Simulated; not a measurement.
Run report: SnNH6Br, geometry relaxation

SnNH6Br, computed with RKS PBE0-D4/def2-SVP.

The input holds or restrains some coordinates. Figures and captions count atoms from 1; the log counts them from 0 in places.

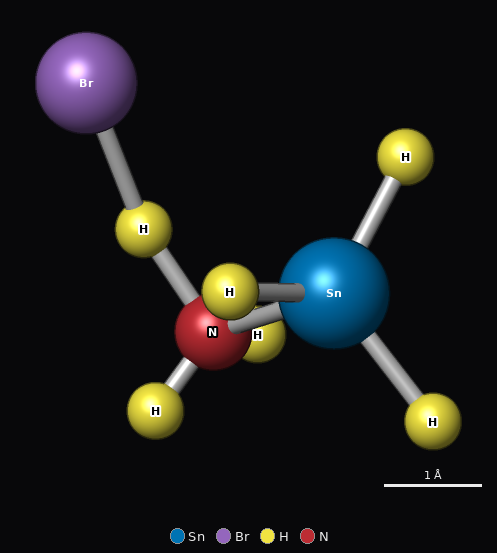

The starting structure (ball-and-stick view, seen at a tilt). Sticks mark near contacts. Bond lengths as drawn: Br–H 1.73 Å, H–N 1.01 to 1.28 Å, H–Sn 1.64 to 1.67 Å and N–Sn 2.13 Å.

## Input
```yaml
crystal:
  periodic: [false, false, false]
  atoms:
    - {symbol: Sn, position_ang: [-1.060200, -0.312400, -0.496100]}
    - {symbol: Br, position_ang: [1.578200, -1.716700, 1.330600]}
    - {symbol: H, position_ang: [-0.394100, -1.459100, -1.468300]}
    - {symbol: H, position_ang: [-1.722000, -0.786600, 0.932800]}
    - {symbol: H, position_ang: [-1.971500, 0.824100, -1.317100]}
    - {symbol: H, position_ang: [1.251800, -0.133500, 0.720200]}
    - {symbol: N, position_ang: [0.634700, 0.819500, 0.124900]}
    - {symbol: H, position_ang: [1.222600, 1.194600, -0.610400]}
    - {symbol: H, position_ang: [0.460600, 1.570000, 0.783400]}
basis:
  gaussian: {orbitals: def2-SVP}
hamiltonian: {xc: pbe0, dispersion: d4}
relax: {f_tol: 0.04, max_steps: 150, escape_saddle: false, constraints: [{distance: [0, 6]}, {distance: [1, 5]}, {distance: [0, 1]}, {distance: [5, 6]}]}
```

Launched with:
```bash
dft run in.yaml --threads 4 --pin off --events-out ev --progress --plain --max-ram 9574MiB
```

## What the program printed
```
Functional definition: PBE0
  name "PBE0"
  cite "Adamo & Barone, J. Chem. Phys. 110, 6158 (1999) doi:10.1063/1.478522"
  cite "Perdew, Burke & Ernzerhof, Phys. Rev. Lett. 77, 3865 (1996) doi:10.1103/PhysRevLett.77.3865"
  parent pbe
  parameter a = 0.25
  parameter kappa = 0.804
  parameter beta = 0.06672455060314922
  exchange = (1 - a)*pbe_x(kappa = kappa, mu = beta*pi^2/3) + a*exact_x
  correlation = pbe_c(beta = beta)
1184 factors; integrals over basis functions are off by at most 3.5e-4 eV
mean field evaluation 1: about -77441.9655 eV, gradient 4.3e1 eV
mean field evaluation 2: about -77437.4944 eV, gradient 6.1e1 eV
mean field evaluation 4: about -77445.7617 eV, gradient 2.5e0 eV
mean field evaluation 8: about -77445.7916 eV, gradient 3.7e-2 eV
mean field -77445.79156034 eV, -2846.0803451994 hartree, gradient 6.8e-5 eV, S^2 0.000000; 0 other end points of the search recorded, 0 dependent functions left out
the calculation of the forces begins
reference -77445.79159106 eV, -2846.0803463284 hartree; 35, 35 occupied and 67, 67 virtual orbitals, 1184 factors
relax step   1: F+E_penalty+E_count = -77445.95051857 eV  Δ(F+E_penalty+E_count) = +0.000e0 eV  max|allowed force component| = 6.554e-1 eV/Å  Δτ_max = 0.0000 Å  (24 SCF iters, accepted)
  distance Sn 0 - N 6 held at 2.130616 Å   reaction = +2.3260e-1 eV/Å
  distance Br 1 - H 5 held at 1.727903 Å   reaction = -4.7887e-2 eV/Å
  distance Sn 0 - Br 1 held at 3.502863 Å   reaction = +4.3756e-2 eV/Å
  distance H 5 - N 6 held at 1.281953 Å   reaction = +8.4687e-1 eV/Å
these checks for a lower state are left out or cut short: starts, cluster_reference, orbital_swaps, neighbouring_geometries, increment
1184 factors; integrals over basis functions are off by at most 3.6e-4 eV
mean field evaluation 16: about -77445.8051 eV, gradient 5.4e0 eV
mean field -77445.85385644 eV, -2846.0826345392 hartree, gradient 1.3e-5 eV, S^2 0.000000; 0 other end points of the search recorded, 0 dependent functions left out
the calculation of the forces begins
reference -77445.85388736 eV, -2846.0826356753 hartree; 35, 35 occupied and 67, 67 virtual orbitals, 1184 factors
relax step   2: F+E_penalty+E_count = -77446.01095364 eV  Δ(F+E_penalty+E_count) = -6.044e-2 eV  max|allowed force component| = 2.211e-1 eV/Å  Δτ_max = 0.0923 Å  (27 SCF iters, accepted)
  distance Sn 0 - N 6 held at 2.130616 Å   reaction = -1.9715e-1 eV/Å
  distance Br 1 - H 5 held at 1.727903 Å   reaction = -1.9650e-2 eV/Å
  distance Sn 0 - Br 1 held at 3.502863 Å   reaction = -4.1205e-2 eV/Å
  distance H 5 - N 6 held at 1.281953 Å   reaction = +7.0773e-1 eV/Å
these checks for a lower state are left out or cut short: starts, cluster_reference, orbital_swaps, neighbouring_geometries, increment
1184 factors; integrals over basis functions are off by at most 3.6e-4 eV
mean field -77445.86247863 eV, -2846.0829513986 hartree, gradient 1.2e-5 eV, S^2 0.000000; 0 other end points of the search recorded, 0 dependent functions left out
the calculation of the forces begins
reference -77445.86250955 eV, -2846.0829525348 hartree; 35, 35 occupied and 67, 67 virtual orbitals, 1184 factors
relax step   3: F+E_penalty+E_count = -77446.02002936 eV  Δ(F+E_penalty+E_count) = -9.076e-3 eV  max|allowed force component| = 2.527e-2 eV/Å  Δτ_max = 0.0277 Å  (28 SCF iters, accepted)
  distance Sn 0 - N 6 held at 2.130616 Å   reaction = -1.1241e-1 eV/Å
  distance Br 1 - H 5 held at 1.727903 Å   reaction = -6.9925e-2 eV/Å
  distance Sn 0 - Br 1 held at 3.502863 Å   reaction = +5.5593e-3 eV/Å
  distance H 5 - N 6 held at 1.281953 Å   reaction = +6.8183e-1 eV/Å
1184 factors; integrals over basis functions are off by at most 3.6e-4 eV
mean field evaluation 32: about -77442.1198 eV, gradient 4.3e1 eV
```

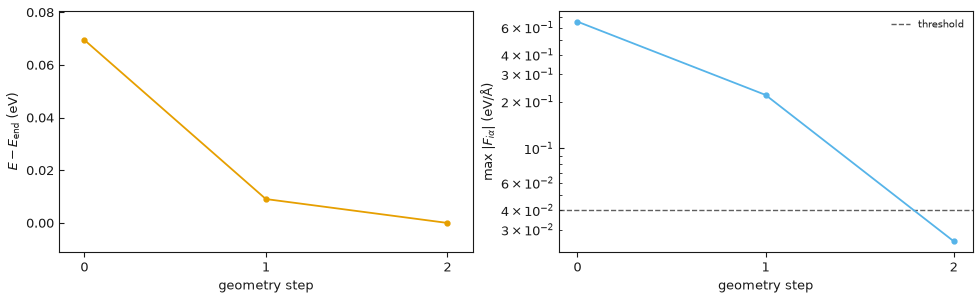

Progress of the restrained relaxation, step by step (the first geometry is step 0 here and step 1 in the log).

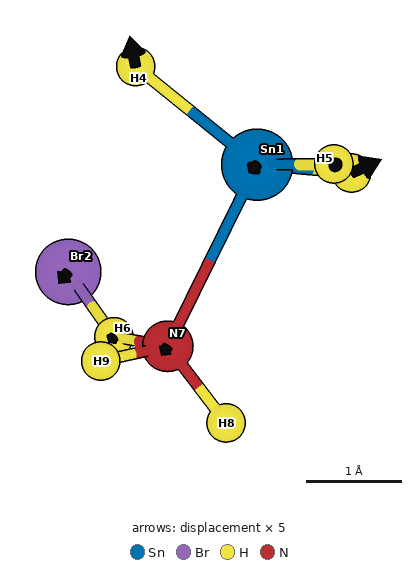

The starting structure with the displacements as black arrows, magnified 5 times (ball-and-stick view, seen at a tilt). The two geometries are laid on each other by the best rigid fit. The atom that moves furthest after the best rigid fit is H3 (0.073 Å). Largest moves by element: H 0.073 Å, Br 0.035 Å, Sn 0.030 Å, N 0.026 Å. Among the contacts that change: Sn1–H3 1.644 → 1.694 Å, Sn1–H5 1.672 → 1.720 Å, N7–H8 1.013 → 1.020 Å. Among the angles that change: H3–Sn1–N7 102.7° → 105.2°, H3–Sn1–H5 113.9° → 111.5°. Over 2 geometry steps the energy falls by 0.070 eV. Largest force component: 0.66 eV/Å at the start, 0.025 eV/Å at the end. (Atoms are counted from 1 in the order of the input.)

```
mean field -77445.86247863 eV, -2846.0829513986 hartree, gradient 1.2e-5 eV, S^2 0.000000; 1 other end points of the search recorded, 0 dependent functions left out
the calculation of the forces begins
reference -77445.86250955 eV, -2846.0829525348 hartree; 35, 35 occupied and 67, 67 virtual orbitals, 1184 factors
Total energy: -77446.02006028 eV, -2846.0887424173 hartree
Atom 0 at    -1.033705    -0.314611    -0.481127 Å, force    -0.068680    -0.056108    -0.021528 eV/Å
Atom 1 at     1.608098    -1.709976     1.347501 Å, force     0.018806    -0.069033     0.030041 eV/Å
Atom 2 at    -0.417176    -1.495575    -1.526974 Å, force    -0.009203    -0.002601    -0.005894 eV/Å
Atom 3 at    -1.786223    -0.803073     0.955675 Å, force    -0.009391    -0.002976    -0.004250 eV/Å
Atom 4 at    -1.981070     0.845204    -1.326853 Å, force    -0.000630     0.000266     0.000228 eV/Å
Atom 5 at     1.268374    -0.132311     0.730080 Å, force    -0.342390     0.560459    -0.339468 eV/Å
Atom 6 at     0.657538     0.825142     0.135466 Å, force     0.431603    -0.444407     0.356621 eV/Å
Atom 7 at     1.228171     1.201890    -0.622061 Å, force    -0.000315     0.002392    -0.025275 eV/Å
Atom 8 at     0.456093     1.583211     0.788293 Å, force    -0.019799     0.012008     0.009525 eV/Å
Dipole moment:    -0.667932     1.042526    -0.650440 e Å
```

## Trajectory as extended XYZ (Å, eV, eV/Å), 3 frames, from step=1 to step=3
```
9
Properties=species:S:1:pos:R:3:forces:R:3 step=1 energy=-77445.95052
Sn   -1.0602   -0.3124   -0.4961    0.4581   0.2791   0.1760
Br    1.5782   -1.7167    1.3306    0.0804  -0.1130   0.0759
H    -0.3941   -1.4591   -1.4683    0.2372  -0.5601  -0.5377
H    -1.7220   -0.7866    0.9328   -0.4197  -0.2272   0.6554
H    -1.9715    0.8241   -1.3171   -0.4025   0.4206  -0.3399
H     1.2518   -0.1335    0.7202   -0.4434   0.5373  -0.3866
N     0.6347    0.8195    0.1249    0.4906  -0.6396   0.4433
H     1.2226    1.1946   -0.6104    0.1487   0.0795  -0.3149
H     0.4606    1.5700    0.7834   -0.1494   0.2233   0.2285
9
Properties=species:S:1:pos:R:3:forces:R:3 step=2 energy=-77446.01095
Sn   -1.0271   -0.3113   -0.4782   -0.2717  -0.1854  -0.0995
Br    1.6145   -1.7080    1.3496   -0.0087  -0.0502   0.0101
H    -0.4173   -1.5052   -1.5448   -0.0814   0.1872   0.1824
H    -1.8036   -0.8034    0.9675    0.1425   0.0728  -0.2212
H    -2.0048    0.8366   -1.3383    0.1393  -0.1061   0.1074
H     1.2600   -0.1360    0.7262   -0.2675   0.5804  -0.3036
N     0.6622    0.8325    0.1362    0.4016  -0.5246   0.3621
H     1.2432    1.2073   -0.6130    0.0076  -0.0040  -0.0818
H     0.4729    1.5874    0.7947   -0.0617   0.0299   0.0440
9
Properties=species:S:1:pos:R:3:forces:R:3 step=3 energy=-77446.02003
Sn   -1.0337   -0.3146   -0.4811   -0.0687  -0.0561  -0.0215
Br    1.6081   -1.7100    1.3475    0.0188  -0.0690   0.0300
H    -0.4172   -1.4956   -1.5270   -0.0092  -0.0026  -0.0059
H    -1.7862   -0.8031    0.9557   -0.0094  -0.0030  -0.0043
H    -1.9811    0.8452   -1.3269   -0.0006   0.0003   0.0002
H     1.2684   -0.1323    0.7301   -0.3424   0.5605  -0.3395
N     0.6575    0.8251    0.1355    0.4316  -0.4444   0.3566
H     1.2282    1.2019   -0.6221   -0.0003   0.0024  -0.0253
H     0.4561    1.5832    0.7883   -0.0198   0.0120   0.0095
```

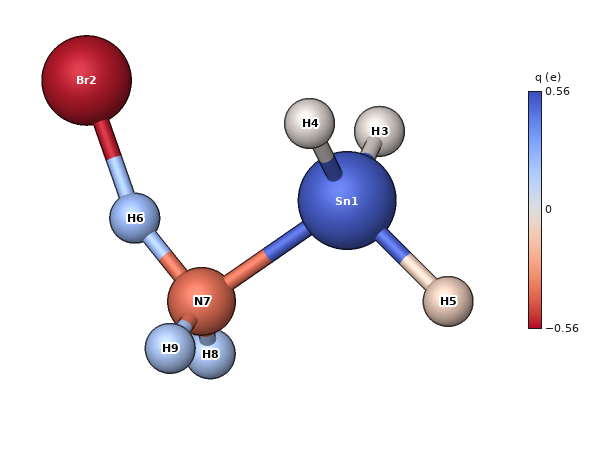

Mulliken charges, as the colour of each atom (ball-and-stick view, seen at a tilt; atoms are numbered from 1 in the order of the input). By element: Sn +0.50, Br −0.54, H −0.09 to +0.22 and N −0.38 e.

## Key numbers

| quantity | value |
| --- | --- |
| outcome | converged under the restraints of the input |
| total energy | −77446.0201 eV |
| mean-field energy | −77445.8625 eV |
| dispersion energy | −0.1576 eV |
| SCF solution under orbital rotations | stable |
| largest force (length of the vector) at the end, held atoms and coordinates included | 0.739 eV/Å |
| dipole moment | 6.72 D |
| hardware | 4 threads of Arm Neoverse V2, 23 GiB of memory available, shared host |
| wall time | 6 s (CPU time 21 s) |
| peak memory | 0.25 GiB |
